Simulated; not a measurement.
# C₂₂H₂₀OS: one molecule under many settings

Aim: run C₂₂H₂₀OS under a spread of inputs, and see what each costs and gives.

Computed with an electronic-structure code, Gaussian basis. Level: the settings change from run to run.

### 1 The geometry

An earlier PBE-D4/def2-SVP relaxation fixed the geometry.

SMILES `CC(=O)SCCCCc1ccc2ccc3cccc4ccc1c2c34`, 44 atoms, charge 0, spin multiplicity 1.

Atoms are counted from 1 here; the program's logs count them from 0.

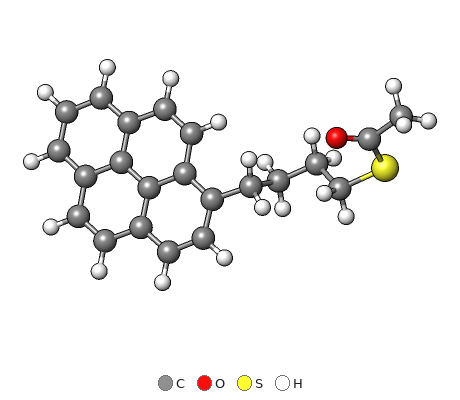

The geometry (carbon grey, oxygen red, sulfur yellow, hydrogen white).

Geometry (Å):

| atom | x (Å) | y (Å) | z (Å) |
| --- | --- | --- | --- |
| C1 | 6.31282 | 3.18155 | -2.70573 |
| C2 | 5.32155 | 2.16946 | -2.17282 |
| O3 | 4.74611 | 2.27584 | -1.10515 |
| S4 | 5.08594 | 0.77144 | -3.28575 |
| C5 | 3.84691 | -0.15127 | -2.31183 |
| C6 | 2.41279 | 0.32209 | -2.55674 |
| C7 | 1.36519 | -0.44678 | -1.74053 |
| C8 | 1.50556 | -0.28089 | -0.21299 |
| C9 | 0.37672 | -0.93115 | 0.55139 |
| C10 | 0.55438 | -2.22258 | 1.08208 |
| C11 | -0.47069 | -2.89776 | 1.75086 |
| C12 | -1.73755 | -2.30023 | 1.91686 |
| C13 | -2.81587 | -2.96571 | 2.59700 |
| C14 | -4.04160 | -2.36638 | 2.74821 |
| C15 | -4.29245 | -1.04776 | 2.23087 |
| C16 | -5.54559 | -0.41103 | 2.37276 |
| C17 | -5.76157 | 0.87440 | 1.85856 |
| C18 | -4.73426 | 1.55370 | 1.19158 |
| C19 | -3.46410 | 0.95756 | 1.02473 |
| C20 | -2.38519 | 1.62414 | 0.35003 |
| C21 | -1.15768 | 1.02676 | 0.19730 |
| C22 | -0.88988 | -0.29544 | 0.70329 |
| C23 | -1.95240 | -0.98212 | 1.38850 |
| C24 | -3.23166 | -0.35929 | 1.54761 |
| H25 | 7.15758 | 3.26346 | -1.99197 |
| H26 | 5.82227 | 4.17481 | -2.74781 |
| H27 | 6.70005 | 2.91572 | -3.70721 |
| H28 | 3.98007 | -1.21958 | -2.58016 |
| H29 | 4.13970 | -0.01291 | -1.25116 |
| H30 | 2.17840 | 0.23247 | -3.63858 |
| H31 | 2.35357 | 1.40378 | -2.30916 |
| H32 | 1.40255 | -1.53010 | -1.99147 |
| H33 | 0.35396 | -0.10530 | -2.04793 |
| H34 | 2.46331 | -0.72775 | 0.12436 |
| H35 | 1.57923 | 0.80079 | 0.02914 |
| H36 | 1.53585 | -2.70980 | 0.96591 |
| H37 | -0.29615 | -3.90632 | 2.15693 |
| H38 | -2.63516 | -3.97567 | 2.99725 |
| H39 | -4.85843 | -2.88804 | 3.27097 |
| H40 | -6.35598 | -0.94199 | 2.89614 |
| H41 | -6.74512 | 1.35335 | 1.98003 |
| H42 | -4.90612 | 2.56400 | 0.78878 |
| H43 | -2.56067 | 2.63720 | -0.04463 |
| H44 | -0.35633 | 1.57334 | -0.31954 |

### 2 rPW86-PBE/STO-3G

Options: finite nuclei, D3(BJ) dispersion, high accuracy, the search for lower states set to light.

Contents of in.yaml:

```yaml
crystal:
  periodic: [false, false, false]
  atoms:
    - {symbol: C, position_ang: [6.312816, 3.181548, -2.705727]}
    - {symbol: C, position_ang: [5.321551, 2.169456, -2.172820]}
    - {symbol: O, position_ang: [4.746108, 2.275839, -1.105149]}
    - {symbol: S, position_ang: [5.085939, 0.771440, -3.285750]}
    - {symbol: C, position_ang: [3.846912, -0.151271, -2.311832]}
    - {symbol: C, position_ang: [2.412787, 0.322094, -2.556743]}
    - {symbol: C, position_ang: [1.365191, -0.446784, -1.740528]}
    - {symbol: C, position_ang: [1.505559, -0.280887, -0.212995]}
    - {symbol: C, position_ang: [0.376724, -0.931153, 0.551392]}
    - {symbol: C, position_ang: [0.554377, -2.222578, 1.082077]}
    - {symbol: C, position_ang: [-0.470688, -2.897757, 1.750859]}
    - {symbol: C, position_ang: [-1.737553, -2.300227, 1.916859]}
    - {symbol: C, position_ang: [-2.815873, -2.965711, 2.597003]}
    - {symbol: C, position_ang: [-4.041598, -2.366379, 2.748210]}
    - {symbol: C, position_ang: [-4.292448, -1.047759, 2.230871]}
    - {symbol: C, position_ang: [-5.545595, -0.411033, 2.372759]}
    - {symbol: C, position_ang: [-5.761575, 0.874401, 1.858559]}
    - {symbol: C, position_ang: [-4.734265, 1.553695, 1.191582]}
    - {symbol: C, position_ang: [-3.464105, 0.957558, 1.024732]}
    - {symbol: C, position_ang: [-2.385186, 1.624141, 0.350034]}
    - {symbol: C, position_ang: [-1.157682, 1.026759, 0.197300]}
    - {symbol: C, position_ang: [-0.889882, -0.295440, 0.703294]}
    - {symbol: C, position_ang: [-1.952402, -0.982123, 1.388495]}
    - {symbol: C, position_ang: [-3.231661, -0.359293, 1.547610]}
    - {symbol: H, position_ang: [7.157583, 3.263464, -1.991968]}
    - {symbol: H, position_ang: [5.822268, 4.174808, -2.747814]}
    - {symbol: H, position_ang: [6.700050, 2.915717, -3.707213]}
    - {symbol: H, position_ang: [3.980066, -1.219583, -2.580156]}
    - {symbol: H, position_ang: [4.139701, -0.012912, -1.251161]}
    - {symbol: H, position_ang: [2.178395, 0.232466, -3.638579]}
    - {symbol: H, position_ang: [2.353569, 1.403779, -2.309159]}
    - {symbol: H, position_ang: [1.402547, -1.530102, -1.991470]}
    - {symbol: H, position_ang: [0.353955, -0.105301, -2.047930]}
    - {symbol: H, position_ang: [2.463310, -0.727748, 0.124360]}
    - {symbol: H, position_ang: [1.579226, 0.800789, 0.029136]}
    - {symbol: H, position_ang: [1.535854, -2.709798, 0.965913]}
    - {symbol: H, position_ang: [-0.296152, -3.906319, 2.156925]}
    - {symbol: H, position_ang: [-2.635164, -3.975673, 2.997247]}
    - {symbol: H, position_ang: [-4.858431, -2.888040, 3.270970]}
    - {symbol: H, position_ang: [-6.355984, -0.941987, 2.896135]}
    - {symbol: H, position_ang: [-6.745119, 1.353346, 1.980026]}
    - {symbol: H, position_ang: [-4.906121, 2.564004, 0.788785]}
    - {symbol: H, position_ang: [-2.560673, 2.637197, -0.044630]}
    - {symbol: H, position_ang: [-0.356332, 1.573337, -0.319540]}
basis:
  gaussian: {orbitals: STO-3G, nuclear_model: gaussian}
hamiltonian: {xc: {name: rPW86-PBE}, dispersion: d3bj}
accuracy: high
scf: {lower_state_search: light}
output: {forces: true}
```

Launch:

```bash
> dft run in.yaml --threads 2 --pin off --events-out ev --progress --plain --max-ram 32768MiB --backend cuda --devices 0, --max-vram 18GiB
```

Standard output:

```text
Functional definition: rPW86-PBE
  name "rPW86-PBE"
  cite "Murray, Lee & Langreth, J. Chem. Theory Comput. 5, 2754 (2009) doi:10.1021/ct900365q"
  cite "Perdew, Burke & Ernzerhof, Phys. Rev. Lett. 77, 3865 (1996) doi:10.1103/PhysRevLett.77.3865"
  parent pbe
  exchange = rpw86_x
  correlation = pbe_c
3619 factors; integrals over basis functions are off by at most 2.6e-8 eV
mean field evaluation 1: about -35657.1656 eV, gradient 2.6e1 eV
mean field evaluation 2: about -35586.0327 eV, gradient 1.1e2 eV
mean field evaluation 4: about -35658.9907 eV, gradient 6.7e0 eV
mean field evaluation 8: about -35659.1718 eV, gradient 7.6e-1 eV
mean field evaluation 16: about -35658.4255 eV, gradient 2.1e-3 eV
mean field -35658.42551579 eV, -1310.4229675563 hartree, gradient 4.7e-8 eV, S^2 0.000000; 0 other end points of the search recorded, 0 dependent functions left out
the calculation of the forces begins
reference -35658.42553816 eV, -1310.4229683784 hartree; 88, 88 occupied and 56, 56 virtual orbitals, 3619 factors
Total energy: -35660.13124804 eV, -1310.4856520603 hartree
Atom 0 at     6.312816     3.181548    -2.705727 Å, force     1.091277     1.176204    -0.468059 eV/Å
Atom 1 at     5.321551     2.169456    -2.172820 Å, force     0.762197    -1.232432    -2.643752 eV/Å
Atom 2 at     4.746108     2.275839    -1.105149 Å, force    -2.136788     0.447720     4.065749 eV/Å
Atom 3 at     5.085939     0.771440    -3.285750 Å, force     0.445348    -0.304128    -1.237822 eV/Å
Atom 4 at     3.846912    -0.151271    -2.311832 Å, force     1.137788    -0.446080     0.336211 eV/Å
Atom 5 at     2.412787     0.322094    -2.556743 Å, force    -0.206328     0.868916    -0.597827 eV/Å
Atom 6 at     1.365191    -0.446784    -1.740528 Å, force    -1.047087    -0.821325    -0.510098 eV/Å
Atom 7 at     1.505559    -0.280887    -0.212995 Å, force     1.203119     0.727813     0.500885 eV/Å
Atom 8 at     0.376724    -0.931153     0.551392 Å, force    -0.284454    -0.201236     0.147498 eV/Å
Atom 9 at     0.554377    -2.222578     1.082077 Å, force     0.610727    -0.332789    -0.059062 eV/Å
Atom 10 at    -0.470688    -2.897757     1.750859 Å, force     0.267922    -0.621325     0.211330 eV/Å
Atom 11 at    -1.737553    -2.300227     1.916859 Å, force     0.093531     0.006612    -0.037416 eV/Å
Atom 12 at    -2.815873    -2.965711     2.597003 Å, force    -0.243098    -0.636317     0.374337 eV/Å
Atom 13 at    -4.041598    -2.366379     2.748210 Å, force    -0.274642    -0.615832     0.377512 eV/Å
Atom 14 at    -4.292448    -1.047759     2.230871 Å, force    -0.066667     0.094223    -0.021283 eV/Å
Atom 15 at    -5.545595    -0.411033     2.372759 Å, force    -0.595824    -0.217202     0.305415 eV/Å
Atom 16 at    -5.761575     0.874401     1.858559 Å, force    -0.538869     0.260765     0.068917 eV/Å
Atom 17 at    -4.734265     1.553695     1.191582 Å, force    -0.243660     0.620672    -0.199688 eV/Å
Atom 18 at    -3.464105     0.957558     1.024732 Å, force    -0.114550    -0.007046     0.035860 eV/Å
Atom 19 at    -2.385186     1.624141     0.350034 Å, force     0.274310     0.633886    -0.377085 eV/Å
Atom 20 at    -1.157682     1.026759     0.197300 Å, force     0.216664     0.602277    -0.356605 eV/Å
Atom 21 at    -0.889882    -0.295440     0.703294 Å, force     0.084812    -0.027052    -0.015223 eV/Å
Atom 22 at    -1.952402    -0.982123     1.388495 Å, force     0.081238    -0.024381    -0.002439 eV/Å
Atom 23 at    -3.231661    -0.359293     1.547610 Å, force    -0.090916     0.041042     0.012367 eV/Å
Atom 24 at     7.157583     3.263464    -1.991968 Å, force     0.104994     0.049279    -0.116192 eV/Å
Atom 25 at     5.822268     4.174808    -2.747814 Å, force     0.094772     0.053741    -0.123152 eV/Å
Atom 26 at     6.700050     2.915717    -3.707213 Å, force     0.013948     0.039415     0.017948 eV/Å
Atom 27 at     3.980066    -1.219583    -2.580156 Å, force    -0.186943    -0.039238     0.099395 eV/Å
Atom 28 at     4.139701    -0.012912    -1.251161 Å, force    -0.230580    -0.040268     0.159425 eV/Å
Atom 29 at     2.178395     0.232466    -3.638579 Å, force    -0.054239    -0.058055     0.005101 eV/Å
Atom 30 at     2.353569     1.403779    -2.309159 Å, force    -0.049439    -0.007985     0.043269 eV/Å
Atom 31 at     1.402547    -1.530102    -1.991470 Å, force     0.099507     0.056324     0.009740 eV/Å
Atom 32 at     0.353955    -0.105301    -2.047930 Å, force    -0.000796     0.073933     0.034622 eV/Å
Atom 33 at     2.463310    -0.727748     0.124360 Å, force     0.001447    -0.065663    -0.075467 eV/Å
Atom 34 at     1.579226     0.800789     0.029136 Å, force    -0.098735     0.008771    -0.013448 eV/Å
Atom 35 at     1.535854    -2.709798     0.965913 Å, force     0.094896    -0.055090    -0.017730 eV/Å
Atom 36 at    -0.296152    -3.906319     2.156925 Å, force     0.027009    -0.117360     0.041632 eV/Å
Atom 37 at    -2.635164    -3.975673     2.997247 Å, force     0.028803    -0.119136     0.044586 eV/Å
Atom 38 at    -4.858431    -2.888040     3.270970 Å, force    -0.101334    -0.054611     0.060863 eV/Å
Atom 39 at    -6.355984    -0.941987     2.896135 Å, force    -0.099880    -0.053665     0.059546 eV/Å
Atom 40 at    -6.745119     1.353346     1.980026 Å, force    -0.128854     0.062021     0.015353 eV/Å
Atom 41 at    -4.906121     2.564004     0.788785 Å, force    -0.028813     0.116595    -0.043710 eV/Å
Atom 42 at    -2.560673     2.637197    -0.044630 Å, force    -0.032268     0.118265    -0.043148 eV/Å
Atom 43 at    -0.356332     1.573337    -0.319540 Å, force     0.120455     0.039741    -0.068353 eV/Å
Dipole moment:     0.143382    -0.048241    -0.237793 e Å
```

Run time: 22 s. Hardware: 1 × H100 (card shared with other runs) with 2 threads of AMD EPYC 7R13, shared host; peak host memory 1.4 GiB.

Largest force 4.615 eV/Å, dipole 1.35 D.

### 3 r2SCAN0/def2-mTZVPP

Options: multiplicity 3, restricted open-shell orbitals, density fitting with def2-universal-jkfit, a grid of angular degree 23, relativity set to none, the search for lower states set to full.

in.yaml, as its differences from that of step 2:

```diff
@@ -48,6 +48,5 @@
 basis:
-  gaussian: {orbitals: STO-3G, nuclear_model: gaussian}
-hamiltonian: {xc: {name: rPW86-PBE}, dispersion: d3bj}
-accuracy: high
-scf: {lower_state_search: light}
-output: {forces: true}
+  gaussian: {orbitals: def2-mTZVPP, fitting: {mean_field: def2-universal-jkfit}, final_grid: {core_spheres: 8, valence_spheres: 7, degree: 23}}
+magnetization: {spin_polarized: false, initial_magnetization: 2}
+hamiltonian: {xc: {name: r2SCAN0}, pseudopotentials: {relativity: none}}
+scf: {lower_state_search: full}
```

Same command.

Standard output:

```text
Functional definition: r2SCAN0
  name "r2SCAN0"
  cite "Bursch, Neugebauer, Ehlert & Grimme, J. Chem. Phys. 156, 134105 (2022) doi:10.1063/5.0086040"
  cite "Furness, Kaplan, Ning, Perdew & Sun, J. Phys. Chem. Lett. 11, 8208 (2020) doi:10.1021/acs.jpclett.0c02405"
  cite "Furness, Kaplan, Ning, Perdew & Sun, J. Phys. Chem. Lett. 11, 9248 (2020) doi:10.1021/acs.jpclett.0c03077"
  parent r2scan
  parameter a = 0.25
  parameter k0 = 0.174
  parameter k1 = 0.065
  parameter a1 = 4.9479
  exchange = (1 - a)*r2scan_x(k0 = k0, k1 = k1, a1 = a1) + a*exact_x
  correlation = r2scan_c
2215 factors; integrals over basis functions are off by at most 8.8e-1 eV
mean field evaluation 1: about -35974.3411 eV, gradient 1.1e2 eV
mean field evaluation 2: about -35974.3501 eV, gradient 1.1e2 eV
mean field evaluation 4: about -35741.6325 eV, gradient 1.8e2 eV
mean field evaluation 8: about -36011.0846 eV, gradient 1.1e1 eV
mean field evaluation 16: about -36011.4361 eV, gradient 3.9e-1 eV
mean field evaluation 32: about -36011.4366 eV, gradient 1.5e-4 eV
mean field evaluation 64: about -35957.2666 eV, gradient 1.1e2 eV
mean field evaluation 96: about -35554.3871 eV, gradient 2.8e2 eV
mean field evaluation 128: about -35553.2497 eV, gradient 2.8e2 eV
mean field evaluation 160: about -35604.3231 eV, gradient 2.7e2 eV
mean field evaluation 192: about -36001.3264 eV, gradient 6.1e1 eV
mean field evaluation 224: about -35979.4401 eV, gradient 9.1e1 eV
mean field evaluation 256: about -35996.8210 eV, gradient 5.7e1 eV
mean field evaluation 288: about -35666.3108 eV, gradient 2.4e2 eV
mean field -36011.43660341 eV, -1323.3958857471 hartree, gradient 2.4e-5 eV, S^2 2.000000; 9 other end points of the search recorded, 0 dependent functions left out
reference -36011.43662519 eV, -1323.3958865475 hartree; 89, 87 occupied and 480, 482 virtual orbitals, 2215 factors
Total energy: -36011.43662519 eV, -1323.3958865475 hartree
```

It took 80 s on 1 × H100 (card shared with other runs) with 2 threads of AMD EPYC 7R13, shared host; peak host memory 1.4 GiB.

(Part 1 of 2 ends here.)
